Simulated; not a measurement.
**Single-point calculation, with input and output: CsH**

CsH (2 atoms in the cell), computed with DFT, PBE, plane waves, PAW, no spin polarisation.

The structure derives from an entry of the Crystallography Open Database.

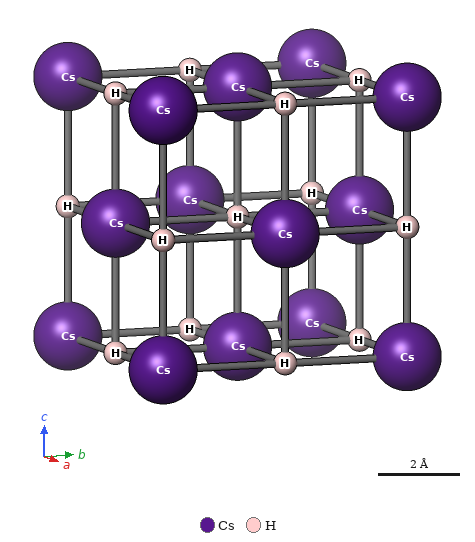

Fig. 1: The structure as given in the input (ball-and-stick view of the cell 4 times as large as that of the calculation, set on its symmetry axes, seen slightly off an axis). Near neighbours in the crystal (not all of them lie inside the picture): Cs has 6 H at 3.24 Å; H has 6 Cs at 3.24 Å.

**Results in brief**

| quantity | value |
| --- | --- |
| outcome | converged |
| space group (tolerance 0.01 Å) | Fm-3m (225) |
| electrons treated | 10 |
| free energy | −5686.9571 eV |
| Fermi energy | 4.203 eV |
| pressure | −0.15 GPa |
| largest force (length of the vector) | under 0.001 eV/Å |
| hardware | 1 thread of Intel Xeon @ 2.90GHz (Ice Lake), 192 GiB of memory available, shared host |
| wall time | 1.8 s |
| peak memory | 0.47 GiB |

**Notes**

Settings chosen away from the usual ones: basis.ecutrho_ratio set to 12.

**The input**
```yaml
crystal:
  lattice:
    - [0.0, 3.235303, 3.235303]
    - [3.235303, 0.0, 3.235303]
    - [3.235303, 3.235303, 0.0]
  atoms:
    - { symbol: Cs, position: [0.0, 0.0, 0.0] }
    - { symbol: H, position: [0.5, 0.5, 0.5] }
  symmetry: { tolerance: 0.0003 }
kpoints:
  mp_grid: { grid: [5, 5, 5], shift: [0, 0, 0] }
magnetization:
  spin_polarized: false
scf:
  occupations: { method: fermi_dirac }
hamiltonian:
  pseudopotentials: { kind: paw }
  xc: pbe
basis:
  ecutwfc: 420
  ecutrho_ratio: 12
output:
  forces: true
  stress: true
  eigenvalues: true
  write_density: true
  write_potential: true
  elf: true
  volumetric_format: npy
```

Launched with:
```bash
dft run input.yaml --threads 1 --pin off --max-ram 2560MiB --backend cpu --events-out ev --progress --plain --runs-dir out
```

**Output**
```
Engine: dft, x86_64-unknown-linux-gnu
Pseudopotentials: kind: paw
Pseudopotential: Cs, paw, valence charge 9, recommended cutoff 420 eV (normal), Cs.paw
Pseudopotential: H, paw, valence charge 1, recommended cutoff 420 eV (normal), H.paw
Functional definition: PBE
  parameter kappa = 0.804
  parameter beta = 0.06672455060314922
  exchange = pbe_x(kappa = kappa, mu = beta*pi^2/3)
  correlation = pbe_c(beta = beta)
Crystal: 2 atoms, lattice volume = 67.729 Å³
Basis set: ecut = 420 eV, 1363 PW (Γ), exchange–correlation on 108×108×108 points (8 copies of the dense FFT grid, shifted against one another)
Bands: 9, of which v1, the nominal top of the filled ones, is band 5 counted from 1 (4 counted from 0)
Symmetry: 48 space group operations
Space group: Fm-3m (ITA 225), of the structure as read, at distance tolerance 1.2e-3 Å
k-points: 10 of 125
Non-local potential: Cs, projectors of the file, l = 0: 3, l = 1: 2, l = 2: 2, l = 3: 2
Non-local potential: H, projectors of the file, l = 0: 2, l = 1: 1
PAW form: soft (Blöchl's): semilocal exchange-correlation on the pseudo side does not see the compensation charge
PAW one-centre angular grid: Cs, 194 points (default); XC on 64 Gauss nodes
PAW one-centre angular grid: H, 110 points (default); XC on 64 Gauss nodes
Initial density: superposition of atomic densities (neutral atoms: chi_scale 0, normalization atom), corrected by the library's trained network
Initial wavefunctions: pseudopotential atomic-orbital guess
Functional: x = pbe(κ = 0.804, μ = 0.2195149727645171), c = pbe(β = 0.06672455060314922)
SCF iter   1: F=—  HF=-5686.956460 eV  |F-HF|=—  |Δ(HF+E_count)|=         —  Δρ=3.14e-4  dr2=9.93e-5  ethr=1.77e-3  ⟨swp⟩=6.2  Hψ=737  notcnv=0
preconditioner: auto → none  [insulator: Δε(μ)=2.810 eV  Ē_g=11.418 eV  σ=0.100 eV  W_gap=1.00  n_scr=14 (ndim 8)  ℏωp=12.8 eV  f_vac=0.023  D(μ)=0.00/eV (n_scr^D=0)  ε∞_Penn≈2.2]
SCF iter   2: F=—  HF=-5686.957046 eV  |F-HF|=—  |Δ(HF+E_count)|=   5.86e-4  Δρ=1.52e-4  dr2=1.17e-5  ethr=9.93e-7  ⟨swp⟩=2.6  Hψ=242  notcnv=0
SCF iter   3: F=—  HF=-5686.957087 eV  |F-HF|=—  |Δ(HF+E_count)|=   4.05e-5  Δρ=7.40e-5  dr2=2.04e-6  ethr=1.17e-7  ⟨swp⟩=2.0  Hψ=100  notcnv=0
SCF iter   4: F=—  HF=-5686.957118 eV  |F-HF|=—  |Δ(HF+E_count)|=   3.08e-5  Δρ=1.13e-5  dr2=1.08e-7  ethr=2.04e-8  ⟨swp⟩=2.0  Hψ=132  notcnv=0
iter 5 did not close the SCF: its close was put off for the readings that it lacked (scf_convergence_deferred on its scf_iter line)
SCF iter   5: F=-5686.957118 eV  HF=-5686.957118 eV  |F-HF|=2.12e-8  |Δ(HF+E_count)|=   6.87e-7  Δρ=7.54e-6  dr2=5.25e-8  ethr=1.08e-9  ⟨swp⟩=2.1  Hψ=131  notcnv=0
SCF iter   6: F=-5686.957118 eV  HF=-5686.957118 eV  |F-HF|=1.40e-9  |Δ(HF+E_count)|=   9.82e-9  Δρ=2.49e-6  dr2=5.85e-9  ethr=5.25e-10  ⟨swp⟩=5.9  Hψ=449  notcnv=0
SCF 1 converged in 6 iterations: F = -5686.957118 eV  dr2 = 5.85e-9
  greatest PAW one-centre occupation: 0.926 electrons in one spin orbital (limit 2), on the Cs atom at site 0 (counted from 0), in its partial waves of l = 0
SCF converged after 6 iterations
Free energy (F): -5686.957118 eV
Harris-Foulkes:  -5686.957118 eV  (|F-HF|=1.40e-9)
Internal energy: -5686.957118 eV  (E = F + TS)
E sigma→0 (E₀):  -5686.957118 eV
Entropy (-TS):   -0.000000 eV (-0.000 meV/atom)
Fermi energy:    4.203333 eV
--- Per-component energies (eV) ---
  E_band       = -63.666606
  E_kinetic    = 155.078428
  E_local      = -274.829853  (includes V_loc(G=0)·N_el)
  E_nonlocal   = 31.376772
  E_hartree    = 91.981975
  E_xc         = -183.300493
  E_vxc        = -138.027563  (∫ρ·V_xc dr)
  E_paw        = -5067.110146  (= ΣΔE_a)
  E_vpaw       = -21.227545  (= ΣTr[D̂ρ^β])
  E_aug_tail   = -0.000000  (compensation charges beyond the density's cutoff)
  E_ewald      = -440.153802
  E_smearing   = -0.000000  (= −TS)
  E_closure    = 0.000000  (closes the sum)
  Σ components = -5686.957118   (vs F -5686.957118, Δ=0.00e0)
--- Forces (eV/Å), atoms counted from 1 ---
  atom   1  Cs     0.00000000     0.00000000     0.00000000
  atom   2  H      0.00000000    -0.00000000     0.00000000
  max |Σ_I F_I| component: 8.87e-31 eV/Å
--- Stress (GPa, compression-positive) ---
       -0.147227      -0.000000      -0.000000
       -0.000000      -0.147227       0.000000
       -0.000000       0.000000      -0.147227
  P = ⅓ Tr σ = -0.1472 GPa (-1.472 kbar)
--- Band table (eV; the first three rows and the last of 10) ---
  k-point 0: bands = ["-18.4600", "-4.9680", "-4.9680", "-4.9680", "1.3454", "8.1800", "8.1800", "8.1800", "8.6786"]
  k-point 1: bands = ["-18.4381", "-5.2427", "-4.9967", "-4.9967", "1.8587", "7.0362", "8.2979", "8.2979", "8.6182"]
  k-point 2: bands = ["-18.4021", "-5.6334", "-5.0421", "-5.0421", "2.7586", "5.5748", "7.8396", "7.8396", "9.6153"]
  k-point 9: bands = ["-18.3804", "-5.4917", "-5.3175", "-5.1751", "2.3602", "6.9088", "6.9726", "8.5917", "10.4453"]
```

**File rho_z.tsv**
```
# z_ang	rho[e/angstrom^3]
# format = dft-planar-average/11
# lattice	0.000000000	3.235303000	3.235303000
# lattice	3.235303000	0.000000000	3.235303000
# lattice	3.235303000	3.235303000	0.000000000
# sites	2
# site	55	0.000000000	0.000000000	0.000000000
# site	1	3.235303000	3.235303000	3.235303000
0.000000	2.446998e-1
0.084730	2.447901e-1
0.169460	2.449450e-1
0.254189	2.448221e-1
0.338919	2.438772e-1
0.423649	2.414245e-1
0.508379	2.367447e-1
0.593109	2.292338e-1
0.677838	2.185626e-1
0.762568	2.047980e-1
0.847298	1.884419e-1
0.932028	1.703683e-1
1.016758	1.516737e-1
1.101487	1.334859e-1
1.186217	1.167879e-1
1.270947	1.023007e-1
1.355677	9.044299e-2
1.440407	8.135562e-2
1.525136	7.496847e-2
1.609866	7.107899e-2
1.694596	6.941380e-2
1.779326	6.966427e-2
1.864056	7.149927e-2
1.948785	7.455202e-2
2.033515	7.835408e-2
2.118245	8.221315e-2
2.202975	8.517527e-2
2.287705	8.629855e-2
2.372434	8.517527e-2
2.457164	8.221315e-2
2.541894	7.835408e-2
2.626624	7.455202e-2
2.711354	7.149927e-2
2.796084	6.966427e-2
2.880813	6.941380e-2
2.965543	7.107899e-2
3.050273	7.496847e-2
3.135003	8.135562e-2
3.219733	9.044299e-2
3.304462	1.023007e-1
3.389192	1.167879e-1
3.473922	1.334859e-1
3.558652	1.516737e-1
3.643382	1.703683e-1
3.728111	1.884419e-1
3.812841	2.047980e-1
3.897571	2.185626e-1
3.982301	2.292338e-1
4.067031	2.367447e-1
4.151760	2.414245e-1
4.236490	2.438772e-1
4.321220	2.448221e-1
4.405950	2.449450e-1
4.490680	2.447901e-1
```

**File v_z.tsv**
```
# z_ang	v_es[eV]	v_tot[eV]
# format = dft-planar-average/11
# xc	pbe
# density_cutoff_ev	5040
# datasets	Cs=:simpson_from_first_knot:soft	H=:simpson_from_first_knot:soft
# lattice	0.000000000	3.235303000	3.235303000
# lattice	3.235303000	0.000000000	3.235303000
# lattice	3.235303000	3.235303000	0.000000000
# sites	2
# site	55	0.000000000	0.000000000	0.000000000
# site	1	3.235303000	3.235303000	3.235303000
0.000000	-1.162236e0	-9.963804e0
0.084730	-1.138975e0	-9.925132e0
0.169460	-1.069156e0	-9.808942e0
0.254189	-9.526727e-1	-9.615101e0
0.338919	-7.888705e-1	-9.343469e0
0.423649	-5.762642e-1	-8.993968e0
0.508379	-3.121179e-1	-8.566555e0
0.593109	7.316897e-3	-8.061904e0
0.677838	3.862370e-1	-7.482415e0
0.762568	8.276685e-1	-6.832851e0
0.847298	1.331426e0	-6.120881e0
0.932028	1.891321e0	-5.358335e0
1.016758	2.492958e0	-4.562469e0
1.101487	3.112445e0	-3.758016e0
1.186217	3.718016e0	-2.976103e0
1.270947	4.274686e0	-2.251394e0
1.355677	4.752614e0	-1.615764e0
1.440407	5.135896e0	-1.088959e0
1.525136	5.427356e0	-6.744436e-1
1.609866	5.645130e0	-3.610648e-1
1.694596	5.807527e0	-1.323104e-1
1.779326	5.892048e0	-6.722126e-3
1.864056	5.870048e0	-6.900848e-3
1.948785	5.767326e0	-1.008772e-1
2.033515	5.631871e0	-2.351989e-1
2.118245	5.494586e0	-3.744783e-1
2.202975	5.384018e0	-4.871647e-1
2.287705	5.340152e0	-5.318691e-1
2.372434	5.384018e0	-4.871647e-1
2.457164	5.494586e0	-3.744783e-1
2.541894	5.631871e0	-2.351989e-1
2.626624	5.767326e0	-1.008772e-1
2.711354	5.870048e0	-6.900848e-3
2.796084	5.892048e0	-6.722126e-3
2.880813	5.807527e0	-1.323104e-1
2.965543	5.645130e0	-3.610648e-1
3.050273	5.427356e0	-6.744436e-1
3.135003	5.135896e0	-1.088959e0
3.219733	4.752614e0	-1.615764e0
3.304462	4.274686e0	-2.251394e0
3.389192	3.718016e0	-2.976103e0
3.473922	3.112445e0	-3.758016e0
3.558652	2.492958e0	-4.562469e0
3.643382	1.891321e0	-5.358335e0
3.728111	1.331426e0	-6.120881e0
3.812841	8.276685e-1	-6.832851e0
3.897571	3.862370e-1	-7.482415e0
3.982301	7.316897e-3	-8.061904e0
4.067031	-3.121179e-1	-8.566555e0
4.151760	-5.762642e-1	-8.993968e0
4.236490	-7.888705e-1	-9.343469e0
4.321220	-9.526727e-1	-9.615101e0
4.405950	-1.069156e0	-9.808942e0
4.490680	-1.138975e0	-9.925132e0
```

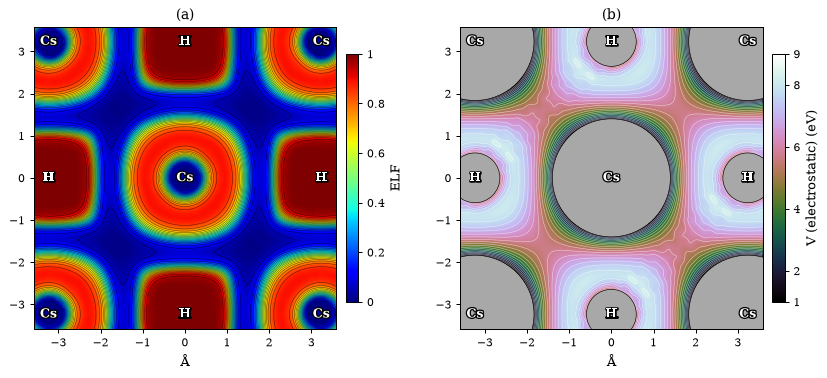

Fig. 2: (a) ELF; (b) electrostatic potential (local pseudopotential plus Hartree) felt by an electron on the (001) plane of the conventional cell. Grey discs, where drawn, cover atomic cores. The section cuts through Cs and H sites. Cs–H (3.24 Å): the ELF climbs to about 1 towards the hydrogen, as it does in any bond to H. The strong features right at Cs lie inside the PAW spheres (semicore, d or f shells) and say nothing about bonding. Outside the cores the potential energy rises away from the atoms and is highest about 1.0 Å from the nearest atoms; outside the discs it spans about 7 eV, and its zero is arbitrary. Core electrons are frozen (PAW), so the fields are smoothed inside the atomic spheres.

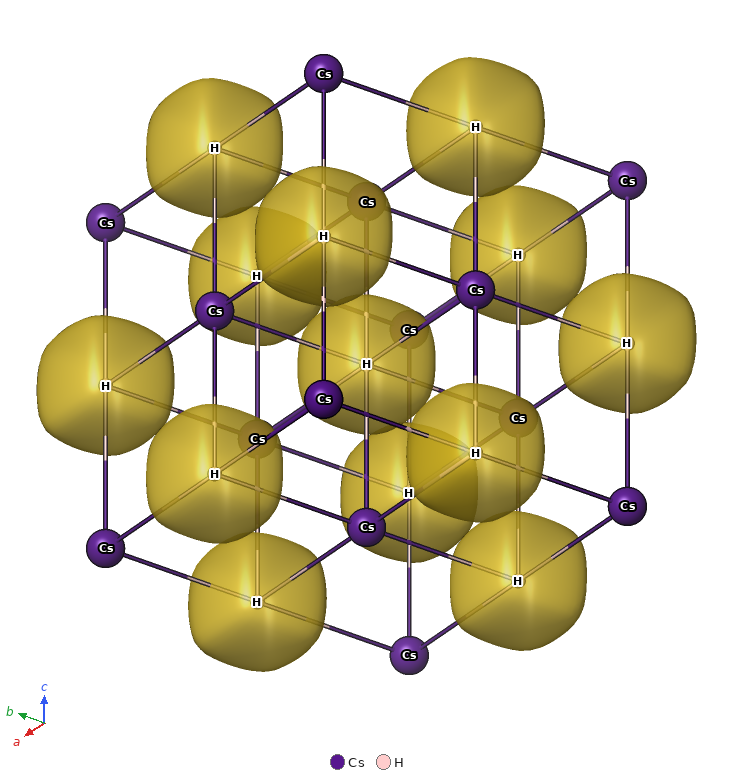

Fig. 3: Isosurface of the ELF at 0.75 (yellow), seen at an oblique angle. Only the valence region is drawn (cores and ρ < 0.01 e/Å³ removed). Sticks mark near contacts. The outline is the cell set on symmetry axes. Values along the shortest contacts: Cs–H (3.24 Å): the ELF climbs to about 1 towards the hydrogen.
